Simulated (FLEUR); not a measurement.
# CsNiCl3: which magnetic order is lowest, part 2 of 2

Does CsNiCl3 prefer parallel or opposed moments?

FLEUR MaX-R8.1; PBE with U = 6 eV on Ni d; all-electron FLAPW, Dirac cores, scalar-relativistic bands.

So far. Step 2 (Start 1: ferro ++): After 26 cycles the largest moment stands at 1.68 μB.

## Step 3: Run 2 (antiferro +-)

An opposed order shows whether neighbours prefer unlike signs.

File inp.xml:

```
<?xml version="1.0" encoding="UTF-8" standalone="no"?>
<fleurInput fleurInputVersion="0.39">
   <comment>
      CsNiCl3
   </comment>
   <calculationSetup>
      <cutoffs Kmax="4.29" Gmax="12.9" GmaxXC="12.9" numbands="0"/>
      <scfLoop itmax="120" minDistance="0.0001" maxIterBroyd="15" imix="Anderson" alpha="0.05" precondParam="0.0" spinf="2.0" sdNocoIR="T"/>
      <coreElectrons ctail="T" frcor="F" kcrel="0" coretail_lmax="0"/>
      <xcFunctional name="pbe" relativisticCorrections="F"/>
      <magnetism jspins="2"/>
      <soc l_soc="F" theta="0.0" phi="0.0" spav="F"/>
      <expertModes spex="0" secvar="F"/>
      <geometryOptimization l_f="F" forcealpha="1.0" forcemix="BFGS" epsdisp="0.00001" epsforce="0.00001"/>
      <ldaU l_linMix="F" mixParam="0.05" spinf="1.0"/>
   </calculationSetup>
   <cell>
      <bzIntegration valenceElectrons="96.0" mode="hist" fermiSmearingEnergy="0.00183747">
         <kPointListSelection listName="default-1"/>
         <xi:include xmlns:xi="http://www.w3.org/2001/XInclude" href="kpts.xml"> </xi:include>
      </bzIntegration>
      <xi:include xmlns:xi="http://www.w3.org/2001/XInclude" href="sym.xml"> </xi:include>
      <bulkLattice scale="1.0">
         <bravaisMatrix>
            <row-1>   13.4520154179273046     0.0000000000188973     0.0000000000000000</row-1>
            <row-2>   -6.7260077089636523    11.6497870840208186     0.0000000000000000</row-2>
            <row-3>    0.0000000000000000     0.0000000000000000    11.1654468071990998</row-3>
         </bravaisMatrix>
      </bulkLattice>
   </cell>
   <atomSpecies>
      <species name="Cesium (Cs)" element="Cs" atomicNumber="55">
         <mtSphere radius="2.8" gridPoints="925" logIncrement="0.014"/>
         <atomicCutoffs lmax="10" lnonsphr="8"/>
         <electronConfig flipSpins="F">
            <coreConfig>(1s1/2) (2s1/2) (2p1/2) (2p3/2) (3s1/2) (3p1/2) (3p3/2) (4s1/2) (3d3/2) (3d5/2) (4p1/2) (4p3/2) (4d3/2) (4d5/2)</coreConfig>
            <valenceConfig>(5s1/2) (5p1/2) (5p3/2) (6s1/2)</valenceConfig>
            <stateOccupation state="(6s1/2)" spinUp="0.500000" spinDown="0.500000"/>
         </electronConfig>
         <energyParameters s="6" p="6" d="5" f="4"/>
         <lo type="SCLO" l="0" n="5" eDeriv="0"/>
         <lo type="SCLO" l="1" n="5" eDeriv="0"/>
      </species>
      <species name="Nickel (Ni2.002" element="Ni" atomicNumber="28">
         <mtSphere radius="2.69" gridPoints="889" logIncrement="0.014"/>
         <atomicCutoffs lmax="10" lnonsphr="8"/>
         <electronConfig flipSpins="F">
            <coreConfig>(1s1/2) (2s1/2) (2p1/2) (2p3/2)</coreConfig>
            <valenceConfig>(3s1/2) (3p1/2) (3p3/2) (4s1/2) (3d3/2) (3d5/2)</valenceConfig>
            <stateOccupation state="(3d3/2)" spinUp="2.0" spinDown="1.2"/>
            <stateOccupation state="(3d5/2)" spinUp="3.0" spinDown="1.8"/>
         </electronConfig>
         <energyParameters s="4" p="4" d="3" f="4"/>
         <ldaU l="2" U="6.0" J="0.0" l_amf="F"/>
         <lo type="SCLO" l="0" n="3" eDeriv="0"/>
         <lo type="SCLO" l="1" n="3" eDeriv="0"/>
      </species>
      <species name="Nickel (Ni-2.002" element="Ni" atomicNumber="28">
         <mtSphere radius="2.69" gridPoints="889" logIncrement="0.014"/>
         <atomicCutoffs lmax="10" lnonsphr="8"/>
         <electronConfig flipSpins="F">
            <coreConfig>(1s1/2) (2s1/2) (2p1/2) (2p3/2)</coreConfig>
            <valenceConfig>(3s1/2) (3p1/2) (3p3/2) (4s1/2) (3d3/2) (3d5/2)</valenceConfig>
            <stateOccupation state="(3d3/2)" spinUp="1.2" spinDown="2.0"/>
            <stateOccupation state="(3d5/2)" spinUp="1.8" spinDown="3.0"/>
         </electronConfig>
         <energyParameters s="4" p="4" d="3" f="4"/>
         <ldaU l="2" U="6.0" J="0.0" l_amf="F"/>
         <lo type="SCLO" l="0" n="3" eDeriv="0"/>
         <lo type="SCLO" l="1" n="3" eDeriv="0"/>
      </species>
      <species name="Chlorine (Cl)" element="Cl" atomicNumber="17">
         <mtSphere radius="1.75" gridPoints="579" logIncrement="0.02"/>
         <atomicCutoffs lmax="6" lnonsphr="4"/>
         <electronConfig flipSpins="F">
            <coreConfig>(1s1/2) (2s1/2) (2p1/2) (2p3/2)</coreConfig>
            <valenceConfig>(3s1/2) (3p1/2) (3p3/2)</valenceConfig>
            <stateOccupation state="(3p1/2)" spinUp="0.833333" spinDown="0.833333"/>
            <stateOccupation state="(3p3/2)" spinUp="1.666667" spinDown="1.666667"/>
         </electronConfig>
         <energyParameters s="3" p="3" d="3" f="4"/>
      </species>
   </atomSpecies>
   <atomGroups>
      <atomGroup species="Cesium (Cs)">
         <relPos label="                   1">1.000/3.000 -1.000/3.000 -1.000/4.000</relPos>
         <relPos label="                   2">-1.000/3.000 1.000/3.000 1.000/4.000</relPos>
         <force calculate="T" relaxXYZ="TTT"/>
      </atomGroup>
      <atomGroup species="Nickel (Ni2.002">
         <relPos label="                   3">.0000000000 .0000000000 .0000000000</relPos>
         <force calculate="T" relaxXYZ="TTT"/>
      </atomGroup>
      <atomGroup species="Nickel (Ni-2.002">
         <relPos label="                   4">.0000000000 .0000000000 1.000/2.000</relPos>
         <force calculate="T" relaxXYZ="TTT"/>
      </atomGroup>
      <atomGroup species="Chlorine (Cl)">
         <relPos label="                   5">.1543200000 .3086400000 1.000/4.000</relPos>
         <relPos label="                   6">-.1543200000 .1543200000 -1.000/4.000</relPos>
         <relPos label="                   7">-.3086400000 -.1543200000 1.000/4.000</relPos>
         <relPos label="                   8">-.1543200000 -.3086400000 -1.000/4.000</relPos>
         <relPos label="                   9">.1543200000 -.1543200000 1.000/4.000</relPos>
         <relPos label="                  10">.3086400000 .1543200000 -1.000/4.000</relPos>
         <force calculate="T" relaxXYZ="TTT"/>
      </atomGroup>
   </atomGroups>
   <output dos="F" band="F" slice="F">
      <bandDOS minEnergy="-.5*Htr" maxEnergy="0.5*Htr" sigma="0.015" storeEVData="T"/>
      <plotting iplot="0" polar="F">
         <plot TwoD="T" vec1="  1.0  0.0  0.0" vec2="  0.0  1.0  0.0" vec3="  0.0  0.0  1.0" zero="  0.0  0.0  0.0" file="plot"/>
      </plotting>
      <moessbauerParams electricFieldGradient="F" isomerShift="F" coreHyperfine="F" valenceHyperfine="F"/>
   </output>
</fleurInput>
```

File crystal.txt:

```
CsNiCl3
&input film=F cartesian=F /
7.11849999998  0.00000000001  0.00000000000
-3.55924999999  6.16480183682  0.00000000000
0.00000000000  0.00000000000  5.90850000000
1.8897261246
1.0 1.0 1.0

10
55 0.33333333333  0.66666666667  0.75000000000
55 0.66666666667  0.33333333333  0.25000000000
28 0.00000000000  0.00000000000  0.00000000000 : 2.002
28 0.00000000000  0.00000000000  0.50000000000 : -2.002
17 0.15432000000  0.30864000000  0.25000000000
17 0.84568000000  0.15432000000  0.75000000000
17 0.69136000000  0.84568000000  0.25000000000
17 0.84568000000  0.69136000000  0.75000000000
17 0.15432000000  0.84568000000  0.25000000000
17 0.30864000000  0.15432000000  0.75000000000

&kpt div1=4 div2=4 div3=4 gamma=T /
```

Launch:

```bash
$ OMP_NUM_THREADS=1 inpgen -f crystal.txt > inpgen.log  # inp.xml is then edited as shown
$ OMP_NUM_THREADS=1 mpirun -n 4 fleur_MPI > fleur.log
```

Log:

```text
[banner, memory and clock lines left out]
Welcome to FLEUR        (www.flapw.de)
      MaX-Release 8.1          (www.max-centre.eu)

 ========== k-point set info ==========
 Selected k-point list: default-1
 k-point list type: mesh
 0 x 0 x 0
 Number of k points: 16

 ------------Calculation Setup---------------------------
 Number of PE/node        :            4
 Number of OMP-threads    :            1
 k-points in parallel     :            4
 pe's per k-point         :            1
 No of k-point loops      :            4
 Eigenvalue solver        :       lapack
 Number of basis functions:         2407
 Approximate size of matrices (H+S) per k-point:         0.086 GB
 no density matrix found ... skipping LDA+U
 Reset of history
 Iteration:     1   Distance:      12.77110525 me/bohr^3
 Iteration:     2   Distance:      12.49875392 me/bohr^3
 Iteration:     3   Distance:      11.97916224 me/bohr^3
 Iteration:     4   Distance:      10.78265348 me/bohr^3
 Iteration:     5   Distance:       3.14643075 me/bohr^3
 Iteration:     6   Distance:       2.40522535 me/bohr^3
 Iteration:     7   Distance:       0.63627366 me/bohr^3
 Iteration:     8   Distance:       0.73617964 me/bohr^3
 Iteration:     9   Distance:       0.52907115 me/bohr^3
 Iteration:    10   Distance:       0.26769366 me/bohr^3
 Iteration:    11   Distance:       0.09669499 me/bohr^3
 Iteration:    12   Distance:       0.04774071 me/bohr^3
 Iteration:    13   Distance:       0.01822329 me/bohr^3
 Iteration:    14   Distance:       0.00645350 me/bohr^3
 Iteration:    15   Distance:       0.00567674 me/bohr^3
 Iteration:    16   Distance:       0.00856227 me/bohr^3
 Iteration:    17   Distance:       0.00682132 me/bohr^3
 Iteration:    18   Distance:       0.00394177 me/bohr^3
 Iteration:    19   Distance:       0.00211735 me/bohr^3
 Iteration:    20   Distance:       0.00081609 me/bohr^3
 Iteration:    21   Distance:       0.00109112 me/bohr^3
 Iteration:    22   Distance:       0.00095346 me/bohr^3
 Iteration:    23   Distance:       0.00067868 me/bohr^3
 Iteration:    24   Distance:       0.00022033 me/bohr^3
 Iteration:    25   Distance:       0.00024301 me/bohr^3
 Iteration:    26   Distance:       0.00019288 me/bohr^3
 Iteration:    27   Distance:       0.00002296 me/bohr^3

 ********************************************************************
 Run finished successfully
 Stop message:
   all done
 ********************************************************************

--- out.xml (last complete iteration) ---
<iteration numberForCurrentRun="   27" overallNumber="   27">
         [... left out ...]
         <bandgap value="3.3378735298" units="eV"/>
         <sumValenceSingleParticleEnergies value="-49.1403948708" units="Htr"/>
         <FermiEnergy value="0.0949388315" units="Htr"/>
         <valenceDensity>
            <mtCharges spin="1">
               <mtCharge atomType="1" total="3.5136791" s="0.9525599" p="2.5411341" d="0.0164659" f="0.0030493"/>
               <mtCharge atomType="2" total="9.7038169" s="1.2499799" p="3.3225242" d="5.0517202" f="0.0566779"/>
               <mtCharge atomType="3" total="8.0285757" s="1.2427570" p="3.3185559" d="3.3880003" f="0.0568824"/>
               <mtCharge atomType="4" total="2.0764611" s="0.6715270" p="1.4000486" d="0.0044771" f="0.0003477"/>
            </mtCharges>
            <mtCharges spin="2">
               <mtCharge atomType="1" total="3.5136791" s="0.9525599" p="2.5411341" d="0.0164660" f="0.0030493"/>
               <mtCharge atomType="2" total="8.0285776" s="1.2427575" p="3.3185566" d="3.3880009" f="0.0568824"/>
               <mtCharge atomType="3" total="9.7038157" s="1.2499795" p="3.3225235" d="5.0517203" f="0.0566778"/>
               <mtCharge atomType="4" total="2.0764610" s="0.6715269" p="1.4000485" d="0.0044771" f="0.0003477"/>
            </mtCharges>
            <spinDependentCharge spin="1" total="48.0000000" interstitial="10.7814827" mtSpheres="37.2185173"/>
            <spinDependentCharge spin="2" total="48.0000000" interstitial="10.7814829" mtSpheres="37.2185171"/>
            <totalCharge value="96.0000000000"/>
         </valenceDensity>
         [... left out ...]
         <magneticMomentsInMTSpheres units="muBohr">
            <globalMagMoment atomType="1" vec="0.00000   0.00000   0.00000"/>
            <localMagMoment atomType="1" vec="0.00000   0.00000   0.00000"/>
            <globalMagMoment atomType="2" vec="0.00000   0.00000   1.67524"/>
            <localMagMoment atomType="2" vec="0.00000   0.00000   1.67524"/>
            <globalMagMoment atomType="3" vec="0.00000   0.00000  -1.67524"/>
            <localMagMoment atomType="3" vec="0.00000   0.00000  -1.67524"/>
            <globalMagMoment atomType="4" vec="0.00000   0.00000   0.00000"/>
            <localMagMoment atomType="4" vec="0.00000   0.00000   0.00000"/>
         </magneticMomentsInMTSpheres>
         [... left out ...]
         <totalEnergy value="   -21391.6071814164" units="Htr">
            <sumOfEigenvalues value="   -12871.2632727639">
               <coreElectrons value="-12822.1228778932"/>
               <valenceElectrons value="-49.1403948708"/>
            </sumOfEigenvalues>
            <densityCoulombPotentialIntegral value="-34448.5265105700"/>
            <densityEffectivePotentialIntegral value="-35336.0815334318"/>
            <chargeDenXCDenIntegral value="-682.0581902923"/>
            <FockExchangeEnergyValence value="0.0000000000"/>
            <FockExchangeEnergyCore value="0.0000000000"/>
         [... left out ...]
            <dftUCorrection value="-1.7893988628"/>
            <tkbTimesEntropy value="0.0000000000"/>
            <freeEnergy value="-21391.6071814164"/>
            <extrapolationTo0K value="-21391.6071814164"/>
         </totalEnergy>
         [... left out ...]
         <ldaUDensityMatrixConvergence>
            <distance spin="1" distance="0.000001"/>
            <distance spin="2" distance="0.000001"/>
         </ldaUDensityMatrixConvergence>
         <densityConvergence units="me/bohr^3">
            <chargeDensity spin="1" distance="0.0000129455"/>
            <chargeDensity spin="2" distance="0.0000129101"/>
            <overallChargeDensity distance="0.0000229601"/>
            <spinDensity distance="0.0000118891"/>
         </densityConvergence>
      </iteration>
```

It took 21 min on 4 MPI ranks of Arm Neoverse V1, shared host; peak memory 1.2 GiB.

Spin moment in the muffin-tin sphere by atom:

```
atom  spin moment in the muffin-tin sphere (μB)
 Cs1                                       0.00
 Cs2                                       0.00
 Ni3                                       1.68
 Ni4                                      -1.68
 Cl5                                       0.00
 Cl6                                       0.00
 Cl7                                       0.00
 Cl8                                       0.00
 Cl9                                       0.00
Cl10                                       0.00
```

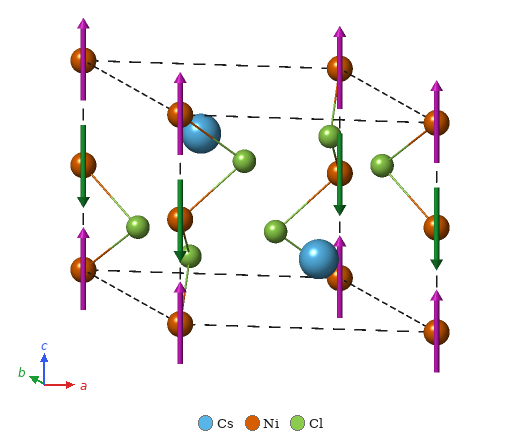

Spin moment in the muffin-tin sphere as arrows, the longest 1.68 μB. Up and down stand for the sign. Arrows give size and sign along the axis of quantisation, drawn up and down the page. The two directions have two colours. Bonds to atoms that aren't drawn are left out. Some periodic images of atoms are drawn too.

Read from the output:

| Quantity | Value |
| --- | --- |
| free energy | -582095.2854 eV |
| program's band gap on this mesh (in a metal only a level spacing) | 3.338 eV |
| magnetization | 0 μB |
| final state | antiferromagnetic |

It lies 2.52 meV a seeded atom under the first start, and its largest moment is 1.68 μB against 1.68 μB.

## Step 4: Order 3, typed as no spin polarisation

A spinless run shows what the cell costs with no moments; under a U that can hold a penalty on part-filled orbitals beside the lost exchange.

Edit inp.xml of step 3 so:

```diff
@@ -10,3 +10,3 @@
       <xcFunctional name="pbe" relativisticCorrections="F"/>
-      <magnetism jspins="2"/>
+      <magnetism jspins="1"/>
       <soc l_soc="F" theta="0.0" phi="0.0" spav="F"/>
@@ -43,3 +43,3 @@
       </species>
-      <species name="Nickel (Ni2.002" element="Ni" atomicNumber="28">
+      <species name="Nickel (Ni)" element="Ni" atomicNumber="28">
          <mtSphere radius="2.69" gridPoints="889" logIncrement="0.014"/>
@@ -49,18 +49,4 @@
             <valenceConfig>(3s1/2) (3p1/2) (3p3/2) (4s1/2) (3d3/2) (3d5/2)</valenceConfig>
-            <stateOccupation state="(3d3/2)" spinUp="2.0" spinDown="1.2"/>
-            <stateOccupation state="(3d5/2)" spinUp="3.0" spinDown="1.8"/>
-         </electronConfig>
-         <energyParameters s="4" p="4" d="3" f="4"/>
-         <ldaU l="2" U="6.0" J="0.0" l_amf="F"/>
-         <lo type="SCLO" l="0" n="3" eDeriv="0"/>
-         <lo type="SCLO" l="1" n="3" eDeriv="0"/>
-      </species>
-      <species name="Nickel (Ni-2.002" element="Ni" atomicNumber="28">
-         <mtSphere radius="2.69" gridPoints="889" logIncrement="0.014"/>
-         <atomicCutoffs lmax="10" lnonsphr="8"/>
-         <electronConfig flipSpins="F">
-            <coreConfig>(1s1/2) (2s1/2) (2p1/2) (2p3/2)</coreConfig>
-            <valenceConfig>(3s1/2) (3p1/2) (3p3/2) (4s1/2) (3d3/2) (3d5/2)</valenceConfig>
-            <stateOccupation state="(3d3/2)" spinUp="1.2" spinDown="2.0"/>
-            <stateOccupation state="(3d5/2)" spinUp="1.8" spinDown="3.0"/>
+            <stateOccupation state="(3d3/2)" spinUp="1.600000" spinDown="1.600000"/>
+            <stateOccupation state="(3d5/2)" spinUp="2.400000" spinDown="2.400000"/>
          </electronConfig>
@@ -89,7 +75,4 @@
       </atomGroup>
-      <atomGroup species="Nickel (Ni2.002">
+      <atomGroup species="Nickel (Ni)">
          <relPos label="                   3">.0000000000 .0000000000 .0000000000</relPos>
-         <force calculate="T" relaxXYZ="TTT"/>
-      </atomGroup>
-      <atomGroup species="Nickel (Ni-2.002">
          <relPos label="                   4">.0000000000 .0000000000 1.000/2.000</relPos>
```

Edit crystal.txt of step 3 so:

```diff
@@ -11,4 +11,4 @@
 55 0.66666666667  0.33333333333  0.25000000000
-28 0.00000000000  0.00000000000  0.00000000000 : 2.002
-28 0.00000000000  0.00000000000  0.50000000000 : -2.002
+28 0.00000000000  0.00000000000  0.00000000000
+28 0.00000000000  0.00000000000  0.50000000000
 17 0.15432000000  0.30864000000  0.25000000000
```

Log:

```text
[banner, memory and clock lines left out]
Welcome to FLEUR        (www.flapw.de)
      MaX-Release 8.1          (www.max-centre.eu)

 ========== k-point set info ==========
 Selected k-point list: default-1
 k-point list type: mesh
 4 x 4 x 4
 Number of k points: 12

 [... set-up left out ...]
 no density matrix found ... skipping LDA+U
 Reset of history
 Iteration:     1   Distance:      12.57599606 me/bohr^3
 Iteration:     2   Distance:      13.64762513 me/bohr^3
 Iteration:     3   Distance:      10.24130395 me/bohr^3
 Iteration:     4   Distance:       9.01423497 me/bohr^3
[...]
<sumOfEigenvalues value="   -12868.1443596918">
               <coreElectrons value="-12821.6335323929"/>
               <valenceElectrons value="-46.5108272989"/>
            </sumOfEigenvalues>
         [... left out ...]
            <freeEnergy value="-21391.4350356008"/>
            <extrapolationTo0K value="-21391.4328599192"/>
         </totalEnergy>
         [... left out ...]
         <ldaUDensityMatrixConvergence>
            <distance spin="1" distance="0.000009"/>
         </ldaUDensityMatrixConvergence>
         <densityConvergence units="me/bohr^3">
            <chargeDensity spin="1" distance="0.0000654408"/>
         </densityConvergence>
      </iteration>
```

Run time: 6.5 min. Hardware: 4 MPI ranks; peak memory 0.99 GiB; 26 min of CPU time.

Numbers from this step:

* free energy: -582090.6011 eV
* program's band gap on this mesh (in a metal only a level spacing): 0.002966 eV
* final state: non-magnetic (no spin polarisation)

It lies 2340 meV a seeded atom over the first start.

## Step 5: The states side by side

Free energies are divided by the number of seeded atoms.

Orders:

```
               start        final state  typed order kept  energy over the lowest (meV a seeded atom)  largest sphere moment (μB)  net moment (μB a primitive cell)  mesh matched  CPU time (s)
            ferro ++      ferromagnetic               yes                                       2.516                       1.676                                 4           yes          3693
        antiferro +-  antiferromagnetic               yes                                           0                       1.675                                 0           yes          5110
no spin polarisation       non-magnetic                 -                                        2342                           0                                 0           yes          1553
```

## Step 6: Summary of results

| Property | Result |
| --- | --- |
| lowest state found | antiferromagnetic (typed antiferro +-) |
| largest site spin moment | 1.68 μB |
| next finished state | ferromagnetic, 2.52 meV a seeded atom higher |
| spinless run over the lowest (under a U no clean measure of the moments) | 2342 meV a seeded atom |

**Reading.** The lowest state found is antiferromagnetic, reached from the start antiferro +-, with moments up to 1.68 μB. The two lowest states lie so close that the mesh, the functional or spin–orbit coupling could swap them. Under a U a spinless run can be left with part-filled orbitals, which the U penalises, or fall into a low-spin state, so its energy is no clean measure of what the moments gain. Only 3 starts were tried; other patterns of signs, canted and longer-period orders were not.

[Logs and program files are shortened in this print: banners, set-up blocks, solver, clock and traceback lines can be left out without a mark of their own.]

[Logs are printed without paths, hosts, clocks, repeated set-up lines and the standing remarks that a program may print on its own settings, such as how far it seeks lower states.]

[Hosts, paths, dates, database ids (printed as entryN), source tags and the programs' standing remarks are cut or masked in the printed files.]

[Where a cell is said to come from a database of computed structures, the database is the Materials Project.]
